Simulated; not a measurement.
# AlAs (F-43m) under biaxial strain in the (111) plane, part 3 of 3

Aim: how do the optical modes of AlAs (F-43m) shift and split under this strain?

DFT LDA, scalar-relativistic, plane waves, PAW; PAW set soft_1.

So far, mean static dielectric tensor (ions relaxed, fixed cell): step 4 (modes at rest) 11.4; step 6 (strain 4 %) 12.3.

## 7. Relaxation of a member: biaxial strain of -4 % in the (111) plane

The cell takes a biaxial strain of -4 % in the (111) plane. The strained lengths are held, while the rest of the cell and the atoms relax.

File input.yaml:

```yaml
crystal:
  lattice:
    - [0.1067918461, 2.8086510911, 2.8086510911]
    - [2.8086510911, 0.1067918461, 2.8086510911]
    - [2.8086510911, 2.8086510911, 0.1067918461]
  atoms:
    - { symbol: Al, position: [-0.0024946397, -0.0024946397, -0.0024946397] }
    - { symbol: As, position: [0.7524946397, 0.7524946397, 0.7524946397] }
  conventional_axes: [[-1, 1, 0], [0, -1, 1], [1, 1, 1]]
kpoints:
  mp_grid: { grid: [12, 12, 12] }
hamiltonian:
  xc: lda
  pseudopotentials: { kind: paw, paw: { folder: soft_1 }, xc_functional: pbe }
scf:
  occupations: { method: gaussian, width: 0.02 }
output:
  forces: true
  stress: true
  eigenvalues: true
relax:
  adjacent_minimum: "off"
  f_tol: 0.001
  max_steps: 60
  cell: { stress_tol: 0.01, fix: [a, b, gamma] }
```

Command:

```console
dft run input.yaml --threads 4 --pin off --max-ram 10240MiB --backend cpu --events-out ev --progress --plain --runs-dir out
```

Numbers of over 12 decimals in the logs are rounded to 6 here.

What it wrote:

```text
[...]
Crystal: 2 atoms, lattice volume = 41.786 Å³
Basis set: ecut = 420 eV, 827 PW (Γ)
Bands: 13, of which v1, the nominal top of the filled ones, is band 9 counted from 1 (8 counted from 0)
Symmetry: 6 space group operations
[...]
k-points: 189 of 1728 (time reversal used)
[...]
k-point 188: bands = [... 5 lower, -4.2520, 0.5977, 6.1930, 6.1930, 9.6056, 11.7787, 11.7787, 14.7981]
--- Relaxed structure (4 steps of the walk, 4 accepted, 1 SCFs on fresh bases) ---
[...]
cell:  # Å, volume = 42.0284 Å³
    - [0.117854, 2.819713, 2.819713]
    - [2.819713, 0.117854, 2.819713]
    - [2.819713, 2.819713, 0.117854]
  atoms:
    - { symbol: Al, position: [-0.00338101, -0.00338101, -0.00338101] }
    - { symbol: As, position: [0.753381, 0.753381, 0.753381] }
[key lines of the parts left out:]
SCF converged after 5 iterations
Free energy (F): -5287.417038 eV
Fermi energy:    7.383058 eV
P = ⅓ Tr σ = 4.9602 GPa (49.602 kbar)
```

Run time: 26 s. Hardware: 4 threads of Intel Xeon at 2.50GHz (Skylake/Cascade Lake), shared host; peak memory 0.49 GiB; 95 s of CPU time.

The steps of the relaxation:

```csv
step,energy less that of the first step (eV),largest force component (eV/Å),pressure (GPa),volume (Å³)
1,0.0000,0.0778,5.61,41.79
2,-0.0016,0.0180,5.00,42.02
3,-0.0016,0.0007,4.95,42.03
4,-0.0016,0.0000,4.96,42.03
5*,-0.0017,0.0000,4.96,42.03
```

Relaxation steps marked * repeat the geometry before them on a plane-wave basis chosen anew for their cell, so energy and pressure can jump there.

Forces are held to the 6 operations that the run works with; a distortion that breaks them can't arise in this run.

```csv
"conventional cell, symmetrised",before,after,change
a (Å),3.821,3.821,-0.0 %
b (Å),3.821,3.821,-0.0 %
c (Å),9.914,9.972,+0.6 %
volume (Å³/atom),20.89,21.01,+0.6 %
```

The relaxed structure:

```xyz
2
Lattice="0.1179 2.8197 2.8197 2.8197 0.1179 2.8197 2.8197 2.8197 0.1179" Properties=species:S:1:pos:R:3 pbc="T T T"
Al   -0.0195   -0.0195   -0.0195
As    4.3374    4.3374    4.3374
```

This step gave:

- pressure: 4.960 GPa
- gap on the k-mesh: 0.8825 eV
- volume per atom: 21.01 Å³

The largest force component left is 0.013 meV/Å.

## 8. Modes of this member: biaxial strain of -4 % in the (111) plane

The zone-centre modes follow for biaxial strain of -4 % in the (111) plane, with the response to a field.

input.yaml, the sections that differ from step 7:

```yaml
crystal:
  lattice:
    - [0.1178538285, 2.8197130735, 2.8197130735]
    - [2.8197130735, 0.1178538285, 2.8197130735]
    - [2.8197130735, 2.8197130735, 0.1178538285]
  atoms:
    - { symbol: Al, position: [-0.0033810149, -0.0033810149, -0.0033810149] }
    - { symbol: As, position: [0.7533810149, 0.7533810149, 0.7533810149] }
scf:
  occupations: { method: fixed }
output:
  eigenvalues: true
phonons:
  method: dfpt
  dielectric: true
  rigid_motions: translations
# kpoints, hamiltonian: as in step 7
# relax: removed
```

What it wrote:

```text
[...]
Crystal: 2 atoms, lattice volume = 42.028 Å³
Basis set: ecut = 420 eV, 827 PW (Γ), exchange–correlation on 54×54×54 points (8 copies of the dense FFT grid, shifted against one another)
Bands: 13, of which v1, the nominal top of the filled ones, is band 9 counted from 1 (8 counted from 0)
Symmetry: 6 space group operations
k-points: 476 of 1728 (irreducible under 2 space group operations, time reversal used)
[...]
optical modes at Γ + LO–TO along q̂ = [1.0000, 0.0000, 0.0000]:
      ω (cm⁻¹)  modes    IR ((D/Å)²/amu)
[...]
optical modes at Γ + LO–TO along q̂ = [0.0000, 1.0000, 0.0000]:
      ω (cm⁻¹)  modes    IR ((D/Å)²/amu)
[...]
416.99      1             5.2185
  optical modes at Γ + LO–TO along q̂ = [0.0000, 0.0000, 1.0000]:
      ω (cm⁻¹)  modes    IR ((D/Å)²/amu)
        379.93      1             5.6034
        382.91      1             4.8612
        416.99      1             5.2185
[key lines of the parts left out:]
SCF converged after 8 iterations
Free energy (F): -5287.417039 eV
Fermi energy:    6.941912 eV
```

Wall time 81 s (4 threads); peak memory 1.2 GiB; 4.7 min of CPU time.

Numbers from this step:

```yaml
sum_rule_residual_before_enforcement: 1.29e-4 eV/Å²
miss_of_the_charge_sum_rule: 0.002918 e
estimated_error_of_the_dielectric_tensor: 0.03284
estimated_error_of_the_born_charges: 0.01769 e
highest_optical_mode_at_the_zone_centre_no_lo_to_term: 382.9 cm⁻¹
lowest_optical_zone_centre_mode: 378.3 cm⁻¹
mean_high_frequency_dielectric_constant: 9.309
largest_born_charge_third_of_the_trace: 2.118 e
mean_static_dielectric_constant: 11.13
top_of_the_zone_centre_spectrum_with_the_field: 417.0 cm⁻¹
```

Without the LO-TO term. Patterns of degenerate modes are one choice out of their space. Modes at Γ, with each element's share of the kinetic energy:

```csv
mode,frequency (cm⁻¹),symmetry,Al %,As %
1,0.0,acoustic,26,74
2,0.0,acoustic,26,74
3,0.0,acoustic,26,74
4,378.3,A1,74,26
5,382.9,E,74,26
6,382.9,E,74,26
```

Transverse modes. Lines of the infrared spectrum (strongest = 100):

```csv
position (cm⁻¹),label,relative intensity
378,A1,61
383,E,100
```

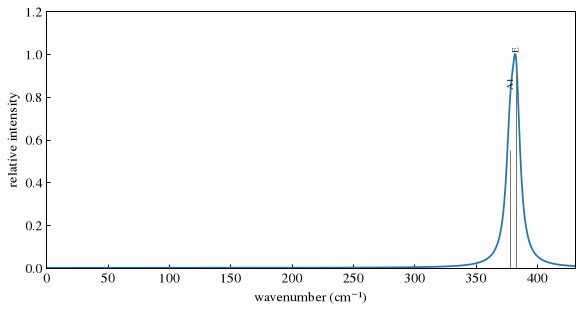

The infrared spectrum, broadened with Lorentzians of width 8 cm⁻¹; bars mark the lines.

Without the LO-TO term the lowest optical mode is real, 378 cm⁻¹, and the highest lies at 382.9 cm⁻¹.

Between step 4 and this run (strain -4 %) the value for the mean static dielectric tensor (ions relaxed, fixed cell) moves from 11.4 to 11.1 (-3 %).

## 9. The series together

The members are set side by side, also those not shown above.

Stress is positive in compression; energies are extrapolated to zero smearing, and E0 is that at rest; the axis is the normal of the plane; the edges not held and the atoms are relaxed in each cell. State of the crystal along the series:

```csv
strain (%),in-plane stress (GPa),free strain along [111] (%),E - E0 (meV/atom),gap on mesh (eV),ε∞ along the axis,"ε∞ across the axis, mean",ε0 along the axis,"ε0 across the axis, mean","largest Born charge in size, a third of the trace (e)"
-4,7.44,2.281,39.42,0.8825,9.638,9.144,11.75,10.83,2.118
-3,5.428,1.692,21.83,1.024,9.549,9.179,11.64,10.92,2.123
-2,3.518,1.113,9.549,1.145,9.484,9.242,11.54,11.06,2.13
-1,1.71,0.5488,2.353,1.246,9.443,9.33,11.47,11.23,2.138
0,0.004054,0,0,1.325,9.438,9.438,11.44,11.44,2.148
1,-1.6,-0.5258,2.254,1.26,9.432,9.587,11.39,11.7,2.159
2,-3.099,-1.037,8.864,1.193,9.463,9.757,11.38,12,2.172
3,-4.492,-1.529,19.57,1.127,9.519,9.957,11.39,12.35,2.186
4,-5.779,-2.005,34.13,1.064,9.636,10.18,11.47,12.74,2.202
```

Without the LO-TO term; optical modes are counted from below at rest and tracked from member to member by their patterns, and modes that stay within 0.3 cm⁻¹ of each other stand once; labels, where given, are those at rest; the edges not held and the atoms are relaxed in each cell. Optical modes along the series:

```csv
strain (%),"optical mode 1 T2, doublet (cm⁻¹)","optical mode 2 T2, singlet (cm⁻¹)"
-4,382.9,378.3
-3,377.6,372.5
-2,371.7,367.2
-1,365.3,362.5
0,358.4,358.4
1,350.9,354.7
2,343.1,351.6
3,335,348.9
4,326.5,346.7
```

Value and slope at zero strain of a cubic (a lower polynomial where under five rows exist) through the rows within 2 % of rest. Slopes at rest:

```csv
mode,frequency (cm⁻¹),shift per percent of strain (cm⁻¹),shift per GPa of compressive stress (cm⁻¹)
"optical mode 1 T2, doublet",358.4,-7.18,4.34
"optical mode 2 T2, singlet",358.3,-3.9,2.36
```

## 10. Summary of results

| Item | Value |
| --- | --- |
| members | 9 |
| highest optical mode at the zone centre (no LO-TO term), at rest | 358.4 cm⁻¹ |
| biaxial modulus in the (111) plane | 166 GPa |
| optical mode 1 T2, doublet, shift per percent | -7.18 cm⁻¹ |
| optical mode 2 T2, singlet, shift per percent | -3.90 cm⁻¹ |

The stress changes by 1.66 GPa for each percent, a biaxial modulus of 166 GPa in the (111) plane. For each percent the free edge responds with -0.54 %. The strain lowers the symmetry: the level at 358.4 cm⁻¹ splits, into 382.9 and 378.3 cm⁻¹ at -4 %. The fastest shift in the table of slopes is -7.2 cm⁻¹ for each percent (optical mode 1 T2, doublet), or 4.3 cm⁻¹ for each GPa of compressive stress. For small strain, the measured shift of a line that Raman or infrared light can see, divided by its slope, estimates the stress, if the state of stress is of this kind. For infrared-active modes these slopes hold for the transverse lines; longitudinal ones carry the field and shift otherwise. With the field response the log warns that the k mesh is coarse for the force constants too, so the frequencies are to be taken as unconverged. These are harmonic frequencies at zero temperature: anharmonic shifts, linewidths and thermal expansion are left out. The PAW files were made for PBE; the program adapts parts of them to the functional of the run, but their partial waves stay those of PBE, an approximation that was not tested in this session. Only the zone centre was solved, so an instability at another wavevector cannot show here.

[Logs are printed without paths, hosts, clocks, repeated set-up lines and the standing remarks that a program may print on its own settings, such as how far it seeks lower states.]

[Hosts, paths, dates, database ids (printed as entryN), source tags and the programs' standing remarks are cut or masked in the printed files.]
